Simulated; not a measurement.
Run report: Mo, single-point calculation

The run: single-point calculation of Mo (1 atom in the cell). Method and program: DFT, PBE, plane waves, PAW, no spin polarisation.

The structure derives from a Materials Project entry.

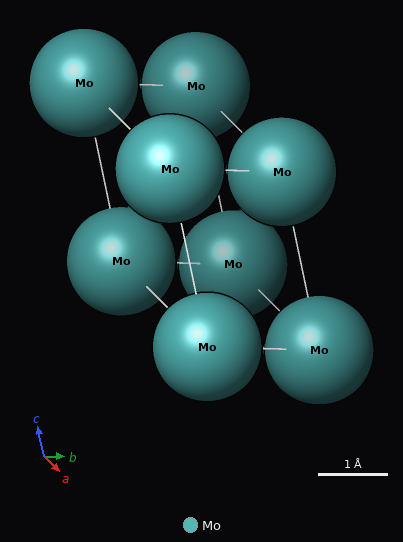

**Figure 1.** The input geometry (spheres-only view of the cell of the calculation, seen at an oblique angle).

## Input
```yaml
crystal:
  lattice:
    - [-1.58380897, 1.58380897, 1.58380897]
    - [1.58380897, -1.58380897, 1.58380897]
    - [1.58380897, 1.58380897, -1.58380897]
  atoms:
    - { symbol: Mo, position: [0.0, 0.0, 0.0] }
basis:
  ecutwfc: 420
kpoints:
  mp_grid: { grid: [8, 8, 8] }
hamiltonian:
  xc: pbe
scf:
  occupations: { method: gaussian, width: 0.1 }
output:
  forces: true
  stress: true
  eigenvalues: true
```

Hardware: 4 threads of Intel Xeon @ 2.50GHz (Skylake/Cascade Lake), 64 GiB of memory available, shared host.

Launch command:
```bash
dft run input.yaml --threads 4 --pin off --max-ram 8192MiB --backend cpu --events-out ev --progress --plain --runs-dir out
```

## Output
```
Engine: dft, x86_64-unknown-linux-gnu
Pseudopotentials: kind: paw
Pseudopotential: Mo, paw, valence charge 14, recommended cutoff 420 eV (normal), Mo.paw
Functional definition: PBE
  parameter kappa = 0.804
  parameter beta = 0.06672455060314922
  exchange = pbe_x(kappa = kappa, mu = beta*pi^2/3)
  correlation = pbe_c(beta = beta)
Crystal: 1 atoms, lattice volume = 15.892 Å³
Basis set: ecut = 420 eV, 321 PW (Γ), exchange–correlation on 40×40×40 points (8 copies of the dense FFT grid, shifted against one another)
Bands: 11, of which v1, the nominal top of the filled ones, is band 7 counted from 1 (6 counted from 0)
Symmetry: 48 space group operations
Space group: Im-3m (ITA 229), of the structure as read, at distance tolerance 2.5e-5 Å
k-points: 29 of 512
Non-local potential: Mo, projectors of the file, l = 0: 3, l = 1: 2, l = 2: 2, l = 3: 1
PAW form: soft (Blöchl's): semilocal exchange-correlation on the pseudo side does not see the compensation charge
PAW one-centre angular grid: Mo, 590 points (default); XC on 64 Gauss nodes
Initial density: superposition of atomic densities (neutral atoms: chi_scale 0, normalization atom), corrected by the library's trained network
Initial wavefunctions: pseudopotential atomic-orbital guess
Functional: x = pbe(κ = 0.804, μ = 0.2195149727645171), c = pbe(β = 0.06672455060314922)
SCF iter   1: F=—  HF=-4956.001740 eV  |F-HF|=—  |Δ(HF+E_count)|=         —  Δρ=2.91e-3  dr2=9.80e-4  ethr=1.77e-3  ⟨swp⟩=5.0  Hψ=1846  notcnv=0
preconditioner: auto → none  [metal: Δε(μ)=0.141 eV  Ē_g=8.177 eV  σ=0.100 eV  W_gap=0.49  n_scr=0 (ndim 8)  ℏωp=22.8 eV  f_vac=0.000  D(μ)=0.83/eV (n_scr^D=12)]
SCF iter   2: F=—  HF=-4956.001563 eV  |F-HF|=—  |Δ(HF+E_count)|=   1.77e-4  Δρ=1.35e-3  dr2=1.19e-4  ethr=7.00e-6  ⟨swp⟩=2.6  Hψ=716  notcnv=0
SCF iter   3: F=—  HF=-4956.001565 eV  |F-HF|=—  |Δ(HF+E_count)|=   2.00e-6  Δρ=3.70e-4  dr2=1.26e-5  ethr=8.51e-7  ⟨swp⟩=2.0  Hψ=511  notcnv=0
SCF iter   4: F=—  HF=-4956.001565 eV  |F-HF|=—  |Δ(HF+E_count)|=   5.63e-7  Δρ=4.72e-5  dr2=1.07e-7  ethr=9.00e-8  ⟨swp⟩=2.0  Hψ=383  notcnv=0
iter 5 did not close the SCF: its close was put off for the readings that it lacked (scf_convergence_deferred on its scf_iter line)
SCF iter   5: F=-4956.001565 eV  HF=-4956.001565 eV  |F-HF|=1.08e-8  |Δ(HF+E_count)|=   4.52e-8  Δρ=1.59e-5  dr2=1.49e-8  ethr=7.64e-10  ⟨swp⟩=2.3  Hψ=499  notcnv=0
SCF iter   6: F=-4956.001565 eV  HF=-4956.001565 eV  |F-HF|=6.22e-10  |Δ(HF+E_count)|=   5.70e-9  Δρ=4.75e-6  dr2=1.02e-9  ethr=1.07e-10  ⟨swp⟩=2.0  Hψ=1056  notcnv=0
SCF 1 converged in 6 iterations: F = -4956.001565 eV  dr2 = 1.02e-9
  greatest PAW one-centre occupation: 0.998 electrons in one spin orbital (limit 2), on the Mo atom at site 0 (counted from 0), in its partial waves of l = 0
```

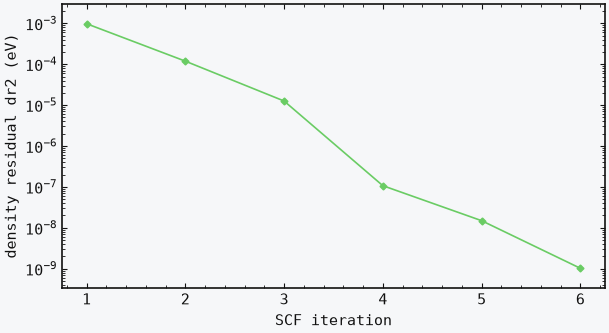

**Figure 2.** Convergence of the self-consistent field: density residual dr2 against the SCF iteration. The residual falls at every step.

```
SCF converged after 6 iterations
Free energy (F): -4956.001565 eV
Harris-Foulkes:  -4956.001565 eV  (|F-HF|=6.22e-10)
Internal energy: -4955.997389 eV  (E = F + TS)
E sigma→0 (E₀):  -4955.999477 eV
Entropy (-TS):   -0.004177 eV (-4.177 meV/atom)
Fermi energy:    20.577237 eV
--- Per-component energies (eV) ---
  E_band       = -60.343710
  E_kinetic    = 440.324150
  E_local      = -795.443650  (includes V_loc(G=0)·N_el)
  E_nonlocal   = 142.414791
  E_hartree    = 262.492709
  E_xc         = -183.394297
  E_vxc        = -228.879029  (∫ρ·V_xc dr)
  E_paw        = -3201.122439  (= ΣΔE_a)
  E_vpaw       = -143.744830  (= ΣTr[D̂ρ^β])
  E_aug_tail   = 0.000043  (compensation charges beyond the density's cutoff)
  E_ewald      = -1621.268696
  E_smearing   = -0.004177  (= −TS)
  E_closure    = 0.000000  (closes the sum)
  Σ components = -4956.001565   (vs F -4956.001565, Δ=0.00e0)
--- Forces (eV/Å), atoms counted from 1 ---
  atom   1  Mo    -0.00000000     0.00000000     0.00000000
  max |Σ_I F_I| component: 6.78e-32 eV/Å
--- Stress (GPa, compression-positive) ---
       -1.042557      -0.000000       0.000000
        0.000000      -1.042557       0.000000
        0.000000      -0.000000      -1.042557
  P = ⅓ Tr σ = -1.0426 GPa (-10.426 kbar)
--- Band table (eV; the first three rows and the last of 29) ---
  k-point 0: bands = ["-40.5901", "-13.8859", "-13.8859", "-13.8859", "13.5301", "19.3637", "19.3637", "19.3637", "22.3259", "22.3259", "35.3736"]
  k-point 1: bands = ["-40.5545", "-14.0921", "-13.9499", "-13.8873", "14.1778", "19.0102", "19.2769", "19.9900", "21.9060", "22.3448", "35.7687"]
  k-point 2: bands = ["-40.4677", "-14.5721", "-14.1017", "-13.8909", "15.4842", "18.2608", "19.1606", "21.7265", "21.8083", "22.4837", "35.3357"]
  k-point 28: bands = ["-40.1685", "-14.8030", "-14.8030", "-14.8030", "15.3912", "15.3912", "24.5766", "24.5766", "24.5766", "29.6253", "29.6253"]
```

## Summary

| quantity | value |
| --- | --- |
| outcome | converged |
| space group (tolerance 0.01 Å) | Im-3m (229) |
| electrons treated | 14 |
| free energy | −4956.0016 eV |
| Fermi energy | 20.577 eV |
| gap on the k-point mesh | none (metallic) |
| pressure | −1.04 GPa |
| largest force (length of the vector) | under 0.001 eV/Å |
| peak memory | 0.32 GiB |

## Remarks

These settings are looser than, or depart from, a standard set-up, so the numbers are not reference values for this system. The k-point mesh is coarse (a preliminary or cheap run), so energies and forces are approximate.

Cost: the PBE single point behind this took 0.35 s of wall time on 4 threads of Intel Xeon Platinum 8259CL (Skylake/Cascade Lake). The machine was shared, and the program was a development build.
